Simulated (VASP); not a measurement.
# Which magnetic order does Cr2CoO4 (Cochromite) take?, part 2 of 3

Wanted: the lowest of several collinear orders of Cr2CoO4 (Cochromite). The start is a cell from a database of measured crystal structures.

VASP 6.6.1, plane waves and PAW; the level of theory is named at each step.

Still holding for the runs below: The magnetic state follows from one typed start and may not be the lowest.

So far: The starting structure; Magnetic order, start order ferro.

### 2. Magnetic order, start order ferro (continued)

Level of this step: PBE, DFT+U (Co d 3.5 eV, Cr d 3.5 eV), spin-polarised, from parallel moments; plane waves and PAW (Cr_pv, Co, O) (VASP).

Force by atom:

```csv
atom,x (eV/Å),y (eV/Å),z (eV/Å),size
Cr1,0.000,0.000,0.000,0.000
Cr2,0.000,0.000,0.000,0.000
Cr3,0.000,0.000,0.000,0.000
Cr4,0.000,0.000,0.000,0.000
Co5,0.000,0.000,0.000,0.000
Co6,0.000,0.000,0.000,0.000
O7,-0.102,-0.102,-0.102,0.177
O8,0.102,-0.102,-0.102,0.177
O9,0.102,0.102,-0.102,0.177
O10,-0.102,0.102,-0.102,0.177
O11,-0.102,0.102,0.102,0.177
O12,0.102,0.102,0.102,0.177
O13,0.102,-0.102,0.102,0.177
O14,-0.102,-0.102,0.102,0.177
```

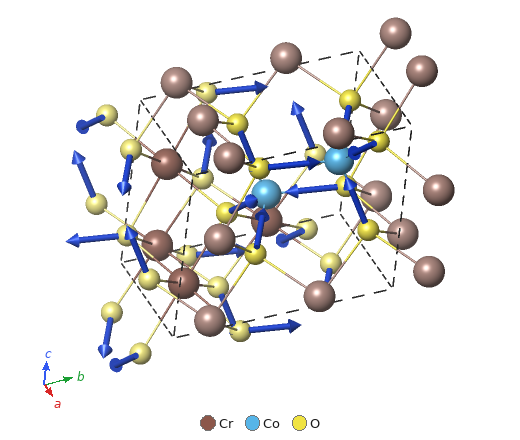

Force as arrows, the longest 0.177 eV/Å. Some periodic images of atoms are drawn too.

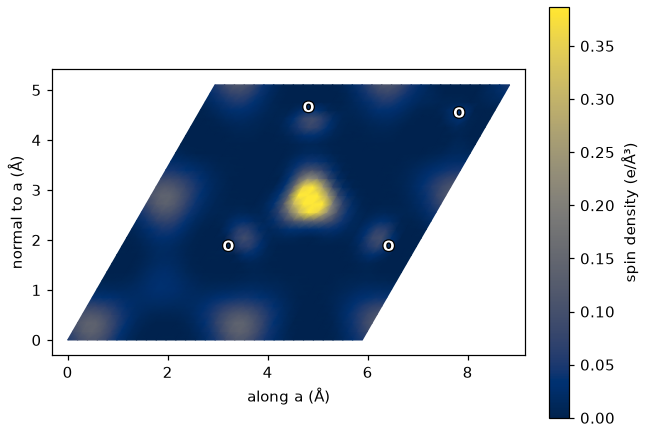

Spin density in the ac plane at fractional y = 0.342, with atoms of O within 0.2 Å of it.

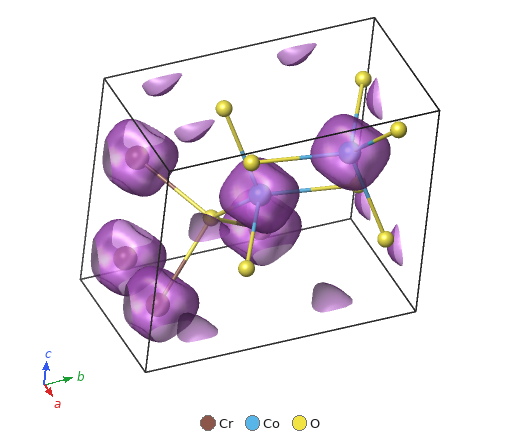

Surface of spin density = 0.48 e/Å³, which holds about 70 % of the integral of its size. Bonds to atoms that aren't drawn are left out.

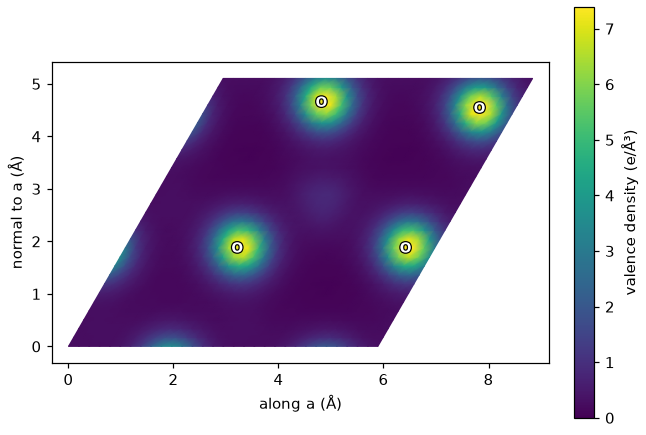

Valence density in the ac plane at fractional y = 0.342, with atoms of O within 0.2 Å of it. It is the smooth field of the valence electrons, not physical close to the nuclei.

The largest moment at the end is 2.98 μB, and the moments of the cell sum to 18.00 μB.

### 3. Magnetic order, start order antiferro

This step: PBE, DFT+U (Co d 3.5 eV, Cr d 3.5 eV), spin-polarised, from moments of both signs; plane waves and PAW (Cr_pv, Co, O) (VASP 6.6.1).

The input, INCAR:

```
SYSTEM = Cr2CoO4
PREC = Normal
ENCUT = 480
EDIFF = 1E-06
NELM = 150
ISMEAR = -1
SIGMA = 0.05
LREAL = .FALSE.
ALGO = Normal
GGA = PE
NBANDS = 79
ISPIN = 2
MAGMOM = 3 3 -3 -3 3 -3 0 0 0 0 0 0 0 0
LDAU = .TRUE.
LDAUTYPE = 2
LDAUL = 2 2 -1
LDAUU = 3.5 3.5 0
LDAUJ = 0 0 0
LDAUPRINT = 1
LASPH = .TRUE.
LMAXMIX = 4
LORBIT = 11
LWAVE = .FALSE.
LCHARG = .TRUE.
KPAR = 4
AMIX = 0.2
BMIX = 1E-04
AMIX_MAG = 0.8
BMIX_MAG = 1E-04
```

The input, POSCAR:

```
Cr2CoO4
1.0
    0.0000000000      4.1673000000      4.1673000000
    4.1673000000      0.0000000000      4.1673000000
    4.1673000000      4.1673000000      0.0000000000
Cr Co O
4 2 8
Direct
    0.1250000000      0.1250000000      0.1250000000
    0.6250000000      0.1250000000      0.1250000000
    0.1250000000      0.1250000000      0.6250000000
    0.1250000000      0.6250000000      0.1250000000
    0.7500000000      0.7500000000      0.7500000000
    0.5000000000      0.5000000000      0.5000000000
    0.8860000000      0.8860000000      0.8860000000
    0.9080000000      0.3640000000      0.3640000000
    0.8860000000      0.8860000000      0.3420000000
    0.3640000000      0.9080000000      0.3640000000
    0.3420000000      0.8860000000      0.8860000000
    0.3640000000      0.3640000000      0.3640000000
    0.8860000000      0.3420000000      0.8860000000
    0.3640000000      0.3640000000      0.9080000000
```

The input, KPOINTS:

```
Automatic mesh
0
Gamma
6 6 6
0 0 0
```

PAW data sets: Cr_pv, Co and O (PBE family, release 64).

Run with:

```bash
mpirun -np 4 vasp_std
```

The log of the run:

```text
[... set-up lines as in an earlier step ...]
 entering main loop
       N       E                     dE             d eps       ncg     rms          rms(c)
DAV:   1     0.155662986367E+04    0.15566E+04   -0.54950E+04  9512   0.161E+03
DAV:   2     0.117921282559E+03   -0.14387E+04   -0.13193E+04  9567   0.491E+02
DAV:   3    -0.105584267715E+03   -0.22351E+03   -0.20979E+03 10501   0.202E+02
DAV:   4    -0.118576062512E+03   -0.12992E+02   -0.12749E+02 10702   0.495E+01
DAV:   5    -0.118957778690E+03   -0.38172E+00   -0.38075E+00 12862   0.886E+00    0.494E+01
DAV:   6    -0.102787175232E+03    0.16171E+02   -0.57569E+01 13347   0.516E+01    0.336E+01
DAV:   7    -0.103940921035E+03   -0.11537E+01   -0.17304E+01 13365   0.305E+01    0.239E+01
DAV:   8    -0.104348914733E+03   -0.40799E+00   -0.23603E+00 12215   0.119E+01    0.199E+01
DAV:   9    -0.104742094737E+03   -0.39318E+00   -0.49346E-01 11892   0.386E+00    0.954E+00
DAV:  10    -0.104910538408E+03   -0.16844E+00   -0.21142E-01 11132   0.352E+00    0.165E+00
DAV:  11    -0.104917879468E+03   -0.73411E-02   -0.44786E-02 10998   0.132E+00    0.758E-01
DAV:  12    -0.104915993598E+03    0.18859E-02   -0.19811E-02 10847   0.788E-01    0.476E-01
DAV:  13    -0.104917298570E+03   -0.13050E-02   -0.23362E-03 13985   0.386E-01    0.203E-01
DAV:  14    -0.104917279443E+03    0.19127E-04   -0.73221E-04 10453   0.131E-01    0.128E-01
DAV:  15    -0.104917430431E+03   -0.15099E-03   -0.14630E-04 12499   0.118E-01    0.489E-02
DAV:  16    -0.104917432006E+03   -0.15758E-05   -0.53041E-05 11901   0.811E-02    0.196E-02
DAV:  17    -0.104917433996E+03   -0.19897E-05   -0.11674E-05 10507   0.198E-02    0.129E-02
DAV:  18    -0.104917435316E+03   -0.13194E-05   -0.67013E-06 11377   0.183E-02    0.753E-03
DAV:  19    -0.104917435513E+03   -0.19731E-06   -0.22472E-06  7193   0.142E-02
   1 F= -.10491744E+03 E0= -.10491744E+03  d E =-.102338E-10  mag=     0.0000
```

Run time: 4.6 min. Hardware: 4 MPI ranks of AMD EPYC 7R43, shared host; peak memory 1.9 GiB.

Parts of OUTCAR (step 3):

```text
 Found     30 irreducible k-points:

   k-points           NKPTS =     30   k-points in BZ     NKDIM =     30   number of bands    NBANDS=     79

   NELECT =     114.0000    total number of electrons

atom =   1  type =  1  l = 2

 onsite density matrix

spin component  1

  0.9471  0.0003  0.0178  0.0003  0.0006
  0.0003  0.9504 -0.0052  0.0003  0.0091
  0.0178 -0.0052  0.3042 -0.0094 -0.0050
  0.0003  0.0003 -0.0094  0.9471 -0.0151
  0.0006  0.0091 -0.0050 -0.0151  0.3100

spin component  2

  0.0495 -0.0002 -0.0052  0.0005 -0.0000
 -0.0002  0.0509  0.0038 -0.0002 -0.0066
 -0.0052  0.0038  0.2270  0.0026  0.0026
  0.0005 -0.0002  0.0026  0.0495  0.0045
 -0.0000 -0.0066  0.0026  0.0045  0.2239

 occupancies and eigenvectors

  o =  0.0488  v =  0.0000  0.0000  0.0000  0.0000  0.0000  0.7067  0.0000  0.0305 -0.7067  0.0176      0.0000  0.0000  0.0000  0.0000  0.0000  0.0000  0.0000  0.0000  0.0000  0.0000
  o =  0.0498  v =  0.0000  0.0000  0.0000  0.0000  0.0000 -0.6925 -0.2016 -0.0058 -0.6925  0.0101      0.0000  0.0000  0.0000  0.0000  0.0000  0.0000  0.0000  0.0000  0.0000  0.0000
  o =  0.0506  v =  0.0000  0.0000  0.0000  0.0000  0.0000 -0.1420  0.9785 -0.0238 -0.1420  0.0413      0.0000  0.0000  0.0000  0.0000  0.0000  0.0000  0.0000  0.0000  0.0000  0.0000
  o =  0.2228  v =  0.0000  0.0000  0.0000  0.0000  0.0000 -0.0148  0.0443  0.4994 -0.0148 -0.8650      0.0000  0.0000  0.0000  0.0000  0.0000  0.0000  0.0000  0.0000  0.0000  0.0000
  o =  0.2287  v =  0.0000  0.0000  0.0000  0.0000  0.0000  0.0249 -0.0000 -0.8655 -0.0249 -0.4997      0.0000  0.0000  0.0000  0.0000  0.0000  0.0000  0.0000  0.0000  0.0000  0.0000
  o =  0.3005  v = -0.0243  0.0000  0.8655  0.0243  0.4997  0.0000  0.0000  0.0000  0.0000  0.0000      0.0000  0.0000  0.0000  0.0000  0.0000  0.0000  0.0000  0.0000  0.0000  0.0000
  o =  0.3125  v =  0.0132 -0.0164 -0.4998  0.0132  0.8658  0.0000  0.0000  0.0000  0.0000  0.0000      0.0000  0.0000  0.0000  0.0000  0.0000  0.0000  0.0000  0.0000  0.0000  0.0000
  o =  0.9475  v = -0.7067 -0.0000 -0.0298  0.7067 -0.0172  0.0000  0.0000  0.0000  0.0000  0.0000      0.0000  0.0000  0.0000  0.0000  0.0000  0.0000  0.0000  0.0000  0.0000  0.0000
  o =  0.9476  v =  0.7054 -0.0665  0.0099  0.7054 -0.0171  0.0000  0.0000  0.0000  0.0000  0.0000      0.0000  0.0000  0.0000  0.0000  0.0000  0.0000  0.0000  0.0000  0.0000  0.0000
  o =  0.9506  v =  0.0472  0.9977 -0.0076  0.0472  0.0131  0.0000  0.0000  0.0000  0.0000  0.0000      0.0000  0.0000  0.0000  0.0000  0.0000  0.0000  0.0000  0.0000  0.0000  0.0000

atom =   2  type =  1  l = 2

 onsite density matrix

spin component  1

  0.9471 -0.0003 -0.0178  0.0003 -0.0006
 -0.0003  0.9504 -0.0052 -0.0003  0.0091
 -0.0178 -0.0052  0.3042  0.0094 -0.0050
  0.0003 -0.0003  0.0094  0.9471  0.0151
 -0.0006  0.0091 -0.0050  0.0151  0.3100

spin component  2

  0.0495  0.0002  0.0052  0.0005  0.0000
  0.0002  0.0509  0.0038  0.0002 -0.0066
  0.0052  0.0038  0.2270 -0.0026  0.0026
  0.0005  0.0002 -0.0026  0.0495 -0.0045
  0.0000 -0.0066  0.0026 -0.0045  0.2239

 occupancies and eigenvectors

  o =  0.0488  v =  0.0000  0.0000  0.0000  0.0000  0.0000 -0.7067  0.0000  0.0305  0.7067  0.0176      0.0000  0.0000  0.0000  0.0000  0.0000  0.0000  0.0000  0.0000  0.0000  0.0000
  o =  0.0498  v =  0.0000  0.0000  0.0000  0.0000  0.0000  0.6925 -0.2016 -0.0058  0.6925  0.0101      0.0000  0.0000  0.0000  0.0000  0.0000  0.0000  0.0000  0.0000  0.0000  0.0000
  o =  0.0506  v =  0.0000  0.0000  0.0000  0.0000  0.0000  0.1420  0.9785 -0.0238  0.1420  0.0413      0.0000  0.0000  0.0000  0.0000  0.0000  0.0000  0.0000  0.0000  0.0000  0.0000
  o =  0.2228  v =  0.0000  0.0000  0.0000  0.0000  0.0000  0.0148  0.0443  0.4994  0.0148 -0.8650      0.0000  0.0000  0.0000  0.0000  0.0000  0.0000  0.0000  0.0000  0.0000  0.0000
  o =  0.2287  v =  0.0000  0.0000  0.0000  0.0000  0.0000 -0.0249 -0.0000 -0.8655  0.0249 -0.4997      0.0000  0.0000  0.0000  0.0000  0.0000  0.0000  0.0000  0.0000  0.0000  0.0000
  o =  0.3005  v =  0.0243 -0.0000  0.8655 -0.0243  0.4997  0.0000  0.0000  0.0000  0.0000  0.0000      0.0000  0.0000  0.0000  0.0000  0.0000  0.0000  0.0000  0.0000  0.0000  0.0000
  o =  0.3125  v = -0.0132 -0.0164 -0.4998 -0.0132  0.8658  0.0000  0.0000  0.0000  0.0000  0.0000      0.0000  0.0000  0.0000  0.0000  0.0000  0.0000  0.0000  0.0000  0.0000  0.0000
  o =  0.9475  v =  0.7067 -0.0000 -0.0298 -0.7067 -0.0172  0.0000  0.0000  0.0000  0.0000  0.0000      0.0000  0.0000  0.0000  0.0000  0.0000  0.0000  0.0000  0.0000  0.0000  0.0000
  o =  0.9476  v = -0.7054 -0.0665  0.0099 -0.7054 -0.0171  0.0000  0.0000  0.0000  0.0000  0.0000      0.0000  0.0000  0.0000  0.0000  0.0000  0.0000  0.0000  0.0000  0.0000  0.0000
  o =  0.9506  v = -0.0472  0.9977 -0.0076 -0.0472  0.0131  0.0000  0.0000  0.0000  0.0000  0.0000      0.0000  0.0000  0.0000  0.0000  0.0000  0.0000  0.0000  0.0000  0.0000  0.0000

atom =   3  type =  1  l = 2

 onsite density matrix

spin component  1

  0.0495  0.0002 -0.0052 -0.0005 -0.0000
  0.0002  0.0509 -0.0038 -0.0002  0.0066
 -0.0052 -0.0038  0.2270 -0.0026  0.0026
 -0.0005 -0.0002 -0.0026  0.0495 -0.0045
 -0.0000  0.0066  0.0026 -0.0045  0.2239

spin component  2

  0.9471 -0.0003  0.0178 -0.0003  0.0006
 -0.0003  0.9504  0.0052  0.0003 -0.0091
  0.0178  0.0052  0.3042  0.0094 -0.0050
[...]
o =  0.9679  v =  0.0000  0.0000  0.0000  0.0000  0.0000  0.0000  0.0505 -0.4994 -0.0000  0.8649      0.0000  0.0000  0.0000  0.0000  0.0000  0.0000  0.0000  0.0000  0.0000  0.0000
  o =  0.9680  v =  0.0000  0.0000  0.0000  0.0000  0.0000  0.0000  0.0000  0.8660 -0.0000  0.5000      0.0000  0.0000  0.0000  0.0000  0.0000  0.0000  0.0000  0.0000  0.0000  0.0000
  o =  0.9869  v =  0.0000  0.0000  0.0000  0.0000  0.0000 -0.7071  0.0000 -0.0000  0.7071  0.0000      0.0000  0.0000  0.0000  0.0000  0.0000  0.0000  0.0000  0.0000  0.0000  0.0000
  o =  0.9877  v =  0.0000  0.0000  0.0000  0.0000  0.0000  0.0000  0.9987  0.0253 -0.0000 -0.0438      0.0000  0.0000  0.0000  0.0000  0.0000  0.0000  0.0000  0.0000  0.0000  0.0000
  o =  0.9882  v =  0.0000  0.0000  0.0000  0.0000  0.0000 -0.7071 -0.0000  0.0000 -0.7071 -0.0000      0.0000  0.0000  0.0000  0.0000  0.0000  0.0000  0.0000  0.0000  0.0000  0.0000

 E-fermi :   6.6613

 spin component 1
 k-point     1 :       0.0000    0.0000    0.0000
  band No.  band energies     occupation
    ...
     53       4.7482      1.00000
     54       4.8045      1.00000
     55       4.8723      1.00000
     56       4.8872      1.00000
     57       4.8934      1.00000
     58       8.8483      0.00000
     59       8.8816      0.00000
     60       8.9809      0.00000
     61       9.2672      0.00000
     62       9.4517      0.00000
    ...

 k-point     2 :       0.1667    0.0000    0.0000
  band No.  band energies     occupation
    ...
     53       4.7025      1.00000
     54       4.7908      1.00000
     55       4.8611      1.00000
     56       5.0400      1.00000
     57       5.0878      1.00000
     58       8.8247      0.00000
     59       8.8437      0.00000
     60       8.8873      0.00000
     61       9.2179      0.00000
     62       9.4495      0.00000
    ...

 k-point     3 :       0.3333    0.0000    0.0000
  band No.  band energies     occupation
    ...
     53       4.7444      1.00000
     54       4.8345      1.00000
     55       4.9378      1.00000
     56       5.2501      1.00000
     57       5.2952      1.00000
     58       8.7449      0.00000
     59       8.7566      0.00000
     60       8.8283      0.00000
     61       9.1578      0.00000
     62       9.3849      0.00000
    ...

 k-point     4 :       0.5000    0.0000    0.0000
  band No.  band energies     occupation
    ...
     53       4.7065      1.00000
     54       4.8751      1.00000
     55       4.9977      1.00000
     56       5.3332      1.00000
     57       5.3809      1.00000
     58       8.7085      0.00000
     59       8.7114      0.00000
     60       8.8085      0.00000
     61       9.1496      0.00000
     62       9.3373      0.00000
    ...

  Total        7.9834089      8.1430873      8.1430873      0.0000000     -0.0000000      0.0000000
  in kB       88.3699613     90.1374727     90.1374727      0.0000000     -0.0000000      0.0000000
  external PRESSURE =      89.5483023 kB  Pullay stress =       0.0000000 kB

 POSITION                                       TOTAL-FORCE (eV/Angst)
 -----------------------------------------------------------------------------------
      1.04183      1.04183      1.04183         0.040809      0.049355      0.049355
      1.04183      3.12548      3.12548         0.040809     -0.049355     -0.049355
      3.12548      3.12548      1.04183         0.040809      0.049355     -0.049355
      3.12548      1.04183      3.12548         0.040809     -0.049355      0.049355
      6.25095      6.25095      6.25095         0.051934     -0.000000      0.000000
      4.16730      4.16730      4.16730         0.051934     -0.000000      0.000000
      7.38446      7.38446      7.38446        -0.225815     -0.128133     -0.128133
      3.03379      5.30081      5.30081         0.159039     -0.129294     -0.129294
      5.11744      5.11744      7.38446         0.159039      0.129294     -0.129294
      5.30081      3.03379      5.30081        -0.225815      0.128133     -0.128133
      7.38446      5.11744      5.11744        -0.225815      0.128133      0.128133
      3.03379      3.03379      3.03379         0.159039      0.129294      0.129294
      5.11744      7.38446      5.11744         0.159039     -0.129294      0.129294
      5.30081      5.30081      3.03379        -0.225815     -0.128133      0.128133
 -----------------------------------------------------------------------------------
    total drift:                                0.000325      0.000001      0.000001

  FREE ENERGIE OF THE ION-ELECTRON SYSTEM (eV)
  ---------------------------------------------------
  free  energy   TOTEN  =      -104.9174355128 eV

  energy  without entropy=     -104.9174355128  energy(sigma->0) =     -104.91743551

 total charge
# of ion       s       p       d       tot
------------------------------------------
    1        0.306   6.359   4.028  10.693
    2        0.306   6.359   4.028  10.693
    3        0.306   6.359   4.028  10.693
    4        0.306   6.359   4.028  10.693
    5        0.343   0.424   7.143   7.910
    6        0.343   0.424   7.143   7.910
    7        1.557   3.521   0.000   5.078
    8        1.557   3.521   0.000   5.079
    9        1.557   3.521   0.000   5.079
   10        1.557   3.521   0.000   5.078
   11        1.557   3.521   0.000   5.078
   12        1.557   3.521   0.000   5.079
   13        1.557   3.521   0.000   5.079
   14        1.557   3.521   0.000   5.078
--------------------------------------------------
tot         14.367  54.454  30.397  99.218

 magnetization (x)
# of ion       s       p       d       tot
------------------------------------------
    1        0.020   0.027   2.852   2.900
    2        0.020   0.027   2.852   2.900
    3       -0.020  -0.027  -2.852  -2.900
    4       -0.020  -0.027  -2.852  -2.900
    5        0.016   0.045   2.627   2.688
    6       -0.016  -0.045  -2.627  -2.688
    7        0.004   0.036   0.000   0.040
    8       -0.003  -0.023   0.000  -0.026
    9        0.003   0.023   0.000   0.026
   10       -0.004  -0.036   0.000  -0.040
   11        0.004   0.036   0.000   0.040
   12       -0.003  -0.023   0.000  -0.026
   13        0.003   0.023   0.000   0.026
   14       -0.004  -0.036   0.000  -0.040
--------------------------------------------------
tot          0.000   0.000  -0.000  -0.000

[... 7 parts as in an earlier step ...]

[... 9 further parts left out ...]
```

Numbers from this step:

```yaml
electronic_cycles: 19
free_energy_toten: -104.9174 eV
fermi_energy: 6.661 eV
gap_on_the_k_mesh: 2.646 eV
least_direct_gap_on_the_k_mesh: 2.646 eV
```

Spin moment in the PAW sphere by atom:

```csv
atom,spin moment in the PAW sphere (μB)
Cr1,2.90
Cr2,2.90
Cr3,-2.90
Cr4,-2.90
Co5,2.69
Co6,-2.69
O7,0.04
O8,-0.03
O9,0.03
O10,-0.04
O11,0.04
O12,-0.03
O13,0.03
O14,-0.04
```

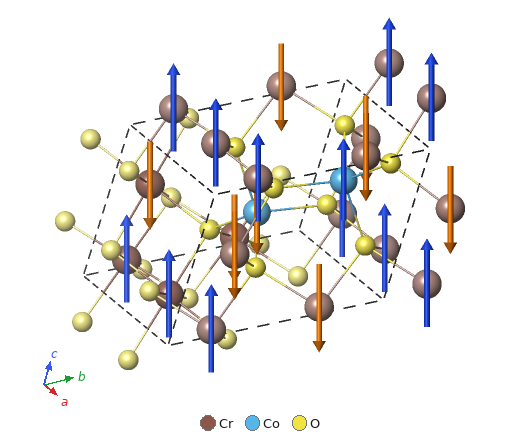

Spin moment in the PAW sphere as arrows, the longest 2.9 μB. Up and down stand for the sign. Arrows give size and sign along the axis of quantisation, drawn up and down the page. The two directions have two colours. Some periodic images of atoms are drawn too.

Force by atom:

```csv
atom,x (eV/Å),y (eV/Å),z (eV/Å),size
Cr1,0.041,0.049,0.049,0.081
Cr2,0.041,-0.049,-0.049,0.081
Cr3,0.041,0.049,-0.049,0.081
Cr4,0.041,-0.049,0.049,0.081
Co5,0.052,0.000,0.000,0.052
Co6,0.052,0.000,0.000,0.052
O7,-0.226,-0.128,-0.128,0.290
O8,0.159,-0.129,-0.129,0.242
O9,0.159,0.129,-0.129,0.242
O10,-0.226,0.128,-0.128,0.290
O11,-0.226,0.128,0.128,0.290
O12,0.159,0.129,0.129,0.242
O13,0.159,-0.129,0.129,0.242
O14,-0.226,-0.128,0.128,0.290
```

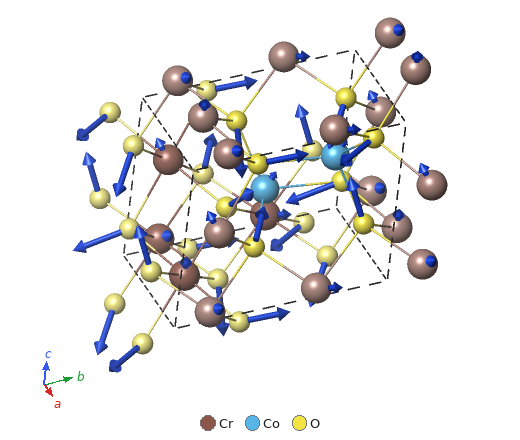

Force as arrows, the longest 0.290 eV/Å. Some periodic images of atoms are drawn too.

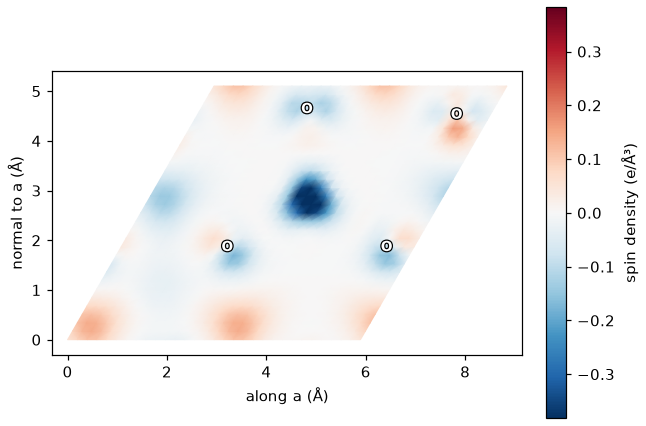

Spin density in the ac plane at fractional y = 0.342, with atoms of O within 0.2 Å of it.

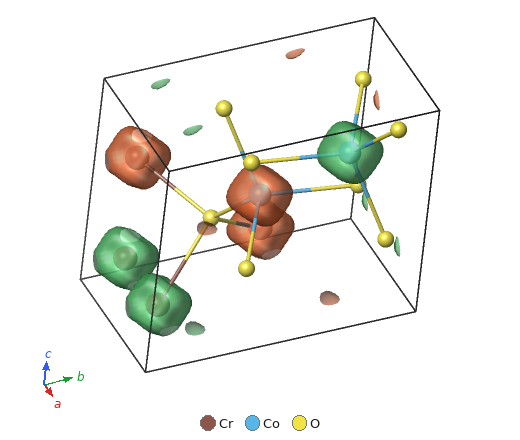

Surfaces of spin density = ±1 e/Å³, which hold about 50 % of the integral of its size. The two colours are the two signs. Bonds to atoms that aren't drawn are left out.

(Continued in part 3 of 3.)

[Lines on the potential files, build, host, timing and source positions are cut from VASP's logs without a mark.]

[Logs are printed without paths, hosts, clocks, repeated set-up lines and the standing remarks that a program may print on its own settings, such as how far it seeks lower states.]

[Hosts, paths, dates, database ids (printed as entryN), source tags and the programs' standing remarks are cut or masked in the printed files.]

[Runs that stopped without an error message from VASP are left out.]

[In band tables of VASP the shares of atoms and orbitals are scaled to a sum of 1 inside the atoms' spheres.]
